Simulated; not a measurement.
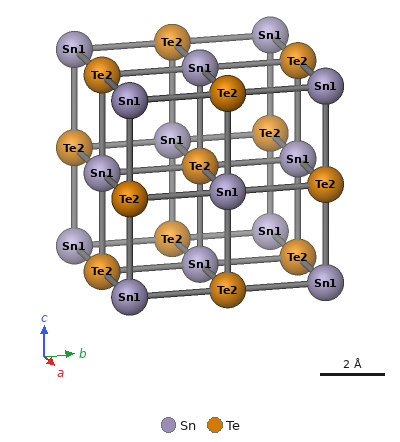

The structure (ball-and-stick view of the cell 4 times as large as that of the calculation, set on its symmetry axes, seen slightly off an axis; atoms are numbered from 1 in the order of the input). Near neighbours in the crystal (not all of them lie inside the picture): Sn has 6 Te at 3.19 Å; Te has 6 Sn at 3.19 Å.

# Run report: SnTe, single-point calculation

- system: SnTe (Fm-3m, 2 atoms in the cell)
- method: independent-particle optics of PBE with spin-orbit coupling bands, plane waves, PAW

The structure derives from an entry of the Crystallography Open Database. The geometry comes from this level: r2SCAN. Figures and captions count atoms from 1; the log counts them from 0 in places.

**Input**
```yaml
crystal:
  lattice:
    - [0.0, 3.189354573, 3.189354573]
    - [3.189354573, 0.0, 3.189354573]
    - [3.189354573, 3.189354573, 0.0]
  atoms:
    - { symbol: Sn, position: [0.0, 0.0, 0.0] }
    - { symbol: Te, position: [0.5, 0.5, 0.5] }
kpoints:
  mp_grid: { grid: [4, 4, 4] }
hamiltonian:
  xc: pbe
scf:
  occupations: { method: fermi_dirac, width: 0.02 }
  n_extra_bands: 24
magnetization:
  noncollinear: true
  spin_orbit: true
output:
  optics: { e_range: [0, 12], de: 0.05, sigma: 0.1, bands: scf }
```

Run on 4 threads of Arm Neoverse V1, 24 GiB of memory available, shared host.

Command:
```bash
dft run input.yaml --threads 4 --pin off --max-ram 3686MiB --backend cpu --events-out ev --progress --plain --runs-dir out
```

**Output**
```
scf.n_extra_bands = 24 over 30 filled bands (N_el = 30.0): the run solves 54 bands
Engine: dft, aarch64-unknown-linux-gnu
Pseudopotentials: kind: paw_fr
Pseudopotential: Sn, paw_fr, valence charge 14, recommended cutoff 420 eV (normal), Sn.paw#standard-fr
Pseudopotential: Te, paw_fr, valence charge 16, recommended cutoff 420 eV (normal), Te.paw#standard-fr
Functional definition: PBE
  parameter kappa = 0.804
  parameter beta = 0.06672455060314922
  exchange = pbe_x(kappa = kappa, mu = beta*pi^2/3)
  correlation = pbe_c(beta = beta)
non-collinear run that drives no moment, with spin-orbit: no starting moment large enough to seed its density (crystal.atoms[].spin), no starting occupations that ask for one, no magnetisation constraint and no magnetic field, so the semilocal B_xc is pinned to zero
Crystal: 2 atoms, lattice volume = 64.884 Å³
Basis set: ecut = 420 eV, 1243 PW (Γ)
Bands: 54, of which v1, the nominal top of the filled ones, is band 30 counted from 1 (29 counted from 0)
Symmetry: 48 space group operations + 48 with time reversal
Magnetic group: BNS 225.117 (UNI 1619), of the structure as read, at distance tolerance 4.0e-5 Å
k-points: 8 of 64
Projection manifold: j_resolved (fully-relativistic pseudo-atomic orbitals)
Non-local potential: Sn, projectors of the file, l = 0: 2, l = 1: 4, l = 2: 4, l = 3: 4
Non-local potential: Te, projectors of the file, l = 0: 2, l = 1: 4, l = 2: 4, l = 3: 4
PAW form: soft (Blöchl's): semilocal exchange-correlation on the pseudo side does not see the compensation charge
PAW one-centre angular grid: Sn, 590 points (default); XC on 64 Gauss nodes
PAW one-centre angular grid: Te, 590 points (default); XC on 64 Gauss nodes
Initial density: superposition of atomic densities (chi_scale 0.1, normalization cell, long waves kept (reshape's long-wave potential 0.00 eV rms))
Initial wavefunctions: pseudopotential atomic-orbital guess
Functional: x = pbe(κ = 0.804, μ = 0.2195149727645171), c = pbe(β = 0.06672455060314922)
SCF iter   1: F=—  HF=-13009.598906 eV  |F-HF|=—  |Δ(HF+E_count)|=         —  Δρ=1.08e-2  dr2=7.92e-2  dr2_m=0.00e0 (ungated)  ethr=3.10e-3  |M|=0.00e0 ∫|m|=0.00e0 μB  |m|>n=0.0e0 m-floor=0.0e0 τ_xc=0.0e0  β_m=0.30  ⟨swp⟩=7.8  Hψ=1168  notcnv=0  defer=56
preconditioner: auto → none  [insulator: Δε(μ)=0.126 eV  Ē_g=13.733 eV  σ=0.020 eV  W_gap=0.92  n_scr=14 (ndim 8)  ℏωp=14.6 eV  f_vac=0.000  D(μ)=0.49/eV (n_scr^D=0)  ε∞_Penn≈2.1]
SCF iter   2: F=—  HF=-13009.592456 eV  |F-HF|=—  |Δ(HF+E_count)|=   6.45e-3  Δρ=7.18e-3  dr2=2.96e-2  dr2_m=0.00e0 (ungated)  ethr=2.64e-4  |M|=0.00e0 ∫|m|=0.00e0 μB  |m|>n=0.0e0 m-floor=0.0e0 τ_xc=0.0e0  β_m=0.51  ⟨swp⟩=1.9  Hψ=271  notcnv=0  defer=130
SCF iter   3: F=—  HF=-13009.593971 eV  |F-HF|=—  |Δ(HF+E_count)|=   1.52e-3  Δρ=1.73e-3  dr2=2.20e-3  dr2_m=0.00e0 (ungated)  ethr=9.87e-5  |M|=0.00e0 ∫|m|=0.00e0 μB  |m|>n=0.0e0 m-floor=0.0e0 τ_xc=0.0e0  β_m=0.50  ⟨swp⟩=2.4  Hψ=285  notcnv=0  defer=138
SCF iter   4: F=—  HF=-13009.594033 eV  |F-HF|=—  |Δ(HF+E_count)|=   6.25e-5  Δρ=5.37e-4  dr2=1.52e-4  dr2_m=0.00e0 (ungated)  ethr=7.33e-6  |M|=0.00e0 ∫|m|=0.00e0 μB  |m|>n=0.0e0 m-floor=0.0e0 τ_xc=0.0e0  β_m=0.71  ⟨swp⟩=2.0  Hψ=200  notcnv=0  defer=138
SCF iter   5: F=—  HF=-13009.594051 eV  |F-HF|=—  |Δ(HF+E_count)|=   1.71e-5  Δρ=1.77e-4  dr2=2.10e-5  dr2_m=0.00e0 (ungated)  ethr=5.05e-7  |M|=0.00e0 ∫|m|=0.00e0 μB  |m|>n=0.0e0 m-floor=0.0e0 τ_xc=0.0e0  β_m=0.60  ⟨swp⟩=2.0  Hψ=267  notcnv=0  defer=138
SCF iter   6: F=—  HF=-13009.594036 eV  |F-HF|=—  |Δ(HF+E_count)|=   1.46e-5  Δρ=5.77e-5  dr2=1.94e-6  dr2_m=0.00e0 (ungated)  ethr=7.00e-8  |M|=0.00e0 ∫|m|=0.00e0 μB  |m|>n=0.0e0 m-floor=0.0e0 τ_xc=0.0e0  β_m=0.80  ⟨swp⟩=2.4  Hψ=263  notcnv=0  defer=138
SCF iter   7: F=—  HF=-13009.594033 eV  |F-HF|=—  |Δ(HF+E_count)|=   3.45e-6  Δρ=9.39e-6  dr2=5.84e-8  dr2_m=0.00e0 (ungated)  ethr=6.46e-9  |M|=0.00e0 ∫|m|=0.00e0 μB  |m|>n=0.0e0 m-floor=0.0e0 τ_xc=0.0e0  β_m=0.90  ⟨swp⟩=2.0  Hψ=267  notcnv=0  defer=138
SCF iter   8: F=—  HF=-13009.594032 eV  |F-HF|=—  |Δ(HF+E_count)|=   2.06e-8  Δρ=1.00e-6  dr2=1.01e-9  dr2_m=0.00e0 (ungated)  ethr=1.95e-10  |M|=0.00e0 ∫|m|=0.00e0 μB  |m|>n=0.0e0 m-floor=0.0e0 τ_xc=0.0e0  β_m=0.90  ⟨swp⟩=2.0  Hψ=267  notcnv=0  defer=138
SCF iter   9: F=—  HF=-13009.594032 eV  |F-HF|=—  |Δ(HF+E_count)|=  2.91e-10  Δρ=1.80e-7  dr2=2.81e-11  dr2_m=0.00e0 (ungated)  ethr=3.38e-12  |M|=0.00e0 ∫|m|=0.00e0 μB  |m|>n=0.0e0 m-floor=0.0e0 τ_xc=0.0e0  β_m=0.95  ⟨swp⟩=2.0  Hψ=228  notcnv=0  defer=138
SCF iter  10: F=-13009.594032 eV  HF=-13009.594032 eV  |F-HF|=0.00e0  |Δ(HF+E_count)|=  1.82e-11  Δρ=1.32e-8  dr2=1.01e-13  dr2_m=0.00e0 (ungated)  ethr=1.00e-12  |M|=0.00e0 ∫|m|=0.00e0 μB  |m|>n=0.0e0 m-floor=0.0e0 τ_xc=0.0e0  ⟨swp⟩=12.0  Hψ=1178  notcnv=0
SCF 1 converged in 10 iterations: F = -13009.594032 eV  dr2 = 1.01e-13
  greatest PAW one-centre occupation: 0.997 electrons in one spin orbital (limit 2), on the Te atom at site 1 (counted from 0), in its partial waves of l = 2
```

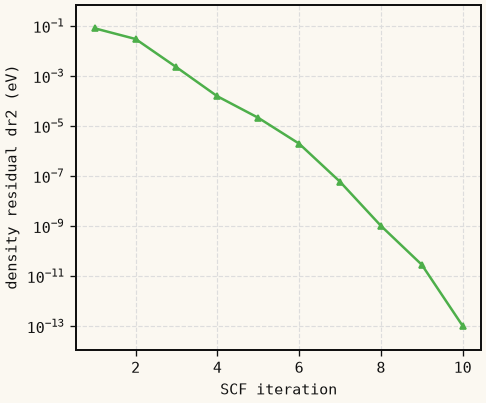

Convergence of the self-consistent field: density residual dr2 against the SCF iteration. The residual falls at every step.

```
Optics k sum: 0 of 8 k-points
Optics k sum: 1 of 8 k-points
Optics k sum: 2 of 8 k-points
Optics k sum: 3 of 8 k-points
Optics k sum: 4 of 8 k-points
Optics k sum: 5 of 8 k-points
Optics k sum: 6 of 8 k-points
Optics k sum: 7 of 8 k-points
Optics k sum: 8 of 8 k-points
Optics k sum: 0 of 8 k-points
Optics k sum: 1 of 8 k-points
Optics k sum: 2 of 8 k-points
Optics k sum: 3 of 8 k-points
Optics k sum: 4 of 8 k-points
Optics k sum: 5 of 8 k-points
Optics k sum: 6 of 8 k-points
Optics k sum: 7 of 8 k-points
Optics k sum: 8 of 8 k-points
Optics k sum: 0 of 8 k-points
Optics k sum: 1 of 8 k-points
Optics k sum: 2 of 8 k-points
Optics k sum: 3 of 8 k-points
Optics k sum: 4 of 8 k-points
Optics k sum: 5 of 8 k-points
Optics k sum: 6 of 8 k-points
Optics k sum: 7 of 8 k-points
Optics k sum: 8 of 8 k-points
Optics k sum: 0 of 8 k-points
Optics k sum: 1 of 8 k-points
Optics k sum: 2 of 8 k-points
Optics k sum: 3 of 8 k-points
Optics k sum: 4 of 8 k-points
Optics k sum: 5 of 8 k-points
Optics k sum: 6 of 8 k-points
Optics k sum: 7 of 8 k-points
Optics k sum: 8 of 8 k-points
Optics k sum: 0 of 8 k-points
Optics k sum: 1 of 8 k-points
Optics k sum: 2 of 8 k-points
Optics k sum: 3 of 8 k-points
Optics k sum: 4 of 8 k-points
Optics k sum: 5 of 8 k-points
Optics k sum: 6 of 8 k-points
Optics k sum: 7 of 8 k-points
Optics k sum: 8 of 8 k-points
SCF converged after 10 iterations
Magnetization: |M| = 0.0000 μB,  M = (+0.0000, +0.0000, +0.0000) μB
Absolute magnetization: 0.0000 μB (∫|m|)
  site 0: m = (+0.0000, +0.0000, +0.0000) μB, |m| = 0.0000 μB  (R = 1.32 Å)
  site 1: m = (+0.0000, +0.0000, +0.0000) μB, |m| = 0.0000 μB  (R = 1.32 Å)
Free energy (F): -13009.594032 eV
Harris-Foulkes:  -13009.594032 eV  (|F-HF|=0.00e0)
Internal energy: -13009.593415 eV  (E = F + TS)
E sigma→0 (E₀):  -13009.593724 eV
Entropy (-TS):   -0.000617 eV (-0.309 meV/atom)
Fermi energy:    9.112360 eV
--- Per-component energies (eV) ---
  E_band       = -368.018824
  E_kinetic    = 365.372064
  E_local      = -2207.977463  (includes V_loc(G=0)·N_el)
  E_nonlocal   = -342.392133
  E_hartree    = 1374.172686
  E_xc         = -507.430054
  E_vxc        = -200.248547  (∫ρ·V_xc dr)
  E_paw        = -8801.166771  (= ΣΔE_a)
  E_vpaw       = -731.117916  (= ΣTr[D̂ρ^β])
  E_aug_tail   = -0.000203  (compensation charges beyond the density's cutoff)
  E_ewald      = -2890.171541
  E_smearing   = -0.000617  (= −TS)
  E_closure    = -0.000000  (closes the sum)
  Σ components = -13009.594032   (vs F -13009.594032, Δ=0.00e0)
--- Band table (eV; the first three rows and the last of 8) ---
  k-point 0: bands = ["-28.7290", "-28.7290", "-28.7290", "-28.7290", "-27.2651", "-27.2651", "-27.2651", "-27.2651", "-27.2631", "-27.2631", "-13.3737", "-13.3737", "-13.3737", "-13.3737", "-12.3361", "-12.3361", "-12.3361", "-12.3361", "-12.3332", "-12.3332", "-3.4214", "-3.4214", "4.3136", "4.3136", "6.4981", "6.4981", "7.3295", "7.3295", "7.3295", "7.3295", "11.8261", "11.8261", "12.6646", "12.6646", "12.6646", "12.6646", "13.9523", "13.9523", "13.9523", "13.9523", "14.0081", "14.0081", "16.0224", "16.0224", "16.0224", "16.0224", "16.0299", "16.0299", "16.8967", "16.8967", "27.2489", "27.2489", "27.2508", "27.2508"]
  k-point 1: bands = ["-28.7290", "-28.7290", "-28.7288", "-28.7288", "-27.2651", "-27.2651", "-27.2648", "-27.2648", "-27.2629", "-27.2629", "-13.3742", "-13.3742", "-13.3726", "-13.3726", "-12.3383", "-12.3383", "-12.3349", "-12.3349", "-12.3313", "-12.3313", "-2.9517", "-2.9517", "2.5173", "2.5173", "6.8084", "6.8084", "7.4247", "7.4247", "8.2066", "8.2066", "10.3229", "10.3229", "10.8942", "10.8942", "10.9012", "10.9012", "14.2969", "14.2969", "15.1539", "15.1539", "15.1577", "15.1577", "18.7617", "18.7617", "18.9624", "18.9624", "19.1563", "19.1563", "19.5425", "19.5425", "22.9587", "22.9587", "23.0288", "23.0288"]
  k-point 2: bands = ["-28.7289", "-28.7289", "-28.7286", "-28.7286", "-27.2651", "-27.2651", "-27.2645", "-27.2645", "-27.2626", "-27.2626", "-13.3748", "-13.3748", "-13.3716", "-13.3716", "-12.3405", "-12.3405", "-12.3338", "-12.3338", "-12.3292", "-12.3292", "-2.2404", "-2.2404", "0.9874", "0.9874", "7.0516", "7.0516", "7.6435", "7.6435", "9.0405", "9.0405", "9.1842", "9.1842", "9.4874", "9.4874", "9.7201", "9.7201", "16.7836", "16.7836", "17.7705", "17.7705", "18.0754", "18.0754", "18.0817", "18.0817", "18.5459", "18.5459", "18.5979", "18.5979", "23.6984", "23.6984", "23.8839", "23.8839", "24.0569", "24.0569"]
  k-point 7: bands = ["-28.7287", "-28.7287", "-28.7287", "-28.7287", "-27.2649", "-27.2649", "-27.2647", "-27.2647", "-27.2625", "-27.2625", "-13.3735", "-13.3735", "-13.3724", "-13.3724", "-12.3401", "-12.3401", "-12.3352", "-12.3352", "-12.3276", "-12.3276", "-1.8915", "-1.8915", "1.8853", "1.8853", "4.4038", "4.4038", "4.5840", "4.5840", "8.2762", "8.2762", "9.9635", "9.9635", "13.5988", "13.5988", "13.8383", "13.8383", "14.9709", "14.9709", "15.1239", "15.1239", "19.4198", "19.4198", "20.0025", "20.0025", "20.6342", "20.6342", "20.6571", "20.6571", "20.6959", "20.6959", "22.1995", "22.1995", "24.3264", "24.3264"]
```

**File optics_head.txt**
```
# E[eV]	eps2_interband_xx	eps2_interband_yy	eps2_interband_zz	eps2_interband_xy	eps2_interband_xz	eps2_interband_yz	eps1_interband_xx	eps1_interband_yy	eps1_interband_zz	eps1_interband_xy	eps1_interband_xz	eps1_interband_yz	eps2_xx	eps2_yy	eps2_zz	eps2_xy	eps2_xz	eps2_yz	eps1_xx	eps1_yy	eps1_zz	eps1
# format = dft-optics/6
# intraband_term = drude
# n_periodic_directions = 3
# eps1_interband_at_0(xx yy zz xy xz yz) = 72.706397 72.706397 72.706397 -0.000000 0.000000 -0.000000
# k_sum = mesh_cells
# eps2_relative_error = 0.0064
# drude_weight_relative_error = 0.1623
# eps1_interband_at_0_relative_error = 0.0049
# f_sum_interband_n_eff(xx yy zz) = 12.250805 12.250805 12.250805
# f_sum_interband_n_eff_momentum_only(xx yy zz) = 9.242254 9.242254 9.242254
# fermi_ev = 9.087719
# fermi_mp_grid = 4 4 4
# fermi_mp_shift = 0 0 0
# occupation_method = fermi_dirac
# smearing_width_ev = 2e-2
# drude_damping_ev = 0e0
# drude_plasma_energy_squared_ev2(xx yy zz xy xz yz) = 0.004399 0.004399 0.004399 -0.000000 0.000000 0.000000
# drude_plasma_energy_ev(xx yy zz) = 0.066326 0.066326 0.066326
# f_sum_intraband_n_eff(xx yy zz) = 0.000207 0.000207 0.000207
# unresolved_interband_energy_squared_ev2(xx yy zz xy xz yz) = 0.000000 0.000000 0.000000 0.000000 0.000000 0.000000
# f_sum_unresolved_interband_n_eff(xx yy zz) = 0.000000 0.000000 0.000000
# f_sum_n_eff(xx yy zz) = 12.251012 12.251012 12.251012 of n_electrons = 30.000000
# loss_f_sum_n_eff(xx yy zz) = 12.251706 12.251706 12.251706
# perfect_screening_sum(xx yy zz) = 1.000000 1.000000 1.000000
# perfect_screening_sum_on_rows(xx yy zz) = 0.986276 0.986276 0.986276
# perfect_screening_limit(xx yy zz) = 1.000000 1.000000 1.000000
# the maxima of the summed bands' own loss function (the loss_summed_bands columns) are measured between the rows too: peak_sampling_summed_bands says what part of their heights the rows count for, and missed_extrema_summed_bands lists those of which they count for under four fifths, the half width
# peak_sampling_summed_bands_xx(least_part_sampled least_sampled_at_ev n_extrema n_missed) = 6.729864e-8 0.007777367388436459 7 1
# missed_extrema_summed_bands_xx_0(kind at_ev height curvature_half_width_ev lorentzian_area_ev part_sampled) = finite 0.007777367388436459 4.879956e0 1.095339e-5 1.679246e-4 6.729864e-8
# peak_sampling_summed_bands_yy(least_part_sampled least_sampled_at_ev n_extrema n_missed) = 6.729864e-8 0.007777367388436459 7 1
# missed_extrema_summed_bands_yy_0(kind at_ev height curvature_half_width_ev lorentzian_area_ev part_sampled) = finite 0.007777367388436459 4.879956e0 1.095339e-5 1.679246e-4 6.729864e-8
# peak_sampling_summed_bands_zz(least_part_sampled least_sampled_at_ev n_extrema n_missed) = 6.729864e-8 0.0077773673884364595 7 1
# missed_extrema_summed_bands_zz_0(kind at_ev height curvature_half_width_ev lorentzian_area_ev part_sampled) = finite 0.0077773673884364595 4.879956e0 1.095339e-5 1.679246e-4 6.729864e-8
# n_bands = 54
# the loss_summed_bands columns' heights are not shown to be converged in n_bands (the SCF's count)
# valid_up_to_ev = 12.603400
# evaluated_top_ev = 56.500000
# all_electron_strengths = true
```

**Results in brief**

| quantity | value |
| --- | --- |
| outcome | converged |
| space group (tolerance 0.01 Å) | Fm-3m (225) |
| electrons treated | 30 |
| free energy | −13009.5940 eV |
| Fermi energy | 9.112 eV |
| band gap | 0.14 eV |
| net moment of the cell | 0.00 μB |
| integrated absolute moment | 0.00 μB |
| wall time | 78 s (CPU time 3.5 min) |
| peak memory | 0.81 GiB |

**Remarks**

Warnings of the run: the optical spectrum is taken on partly filled bands.
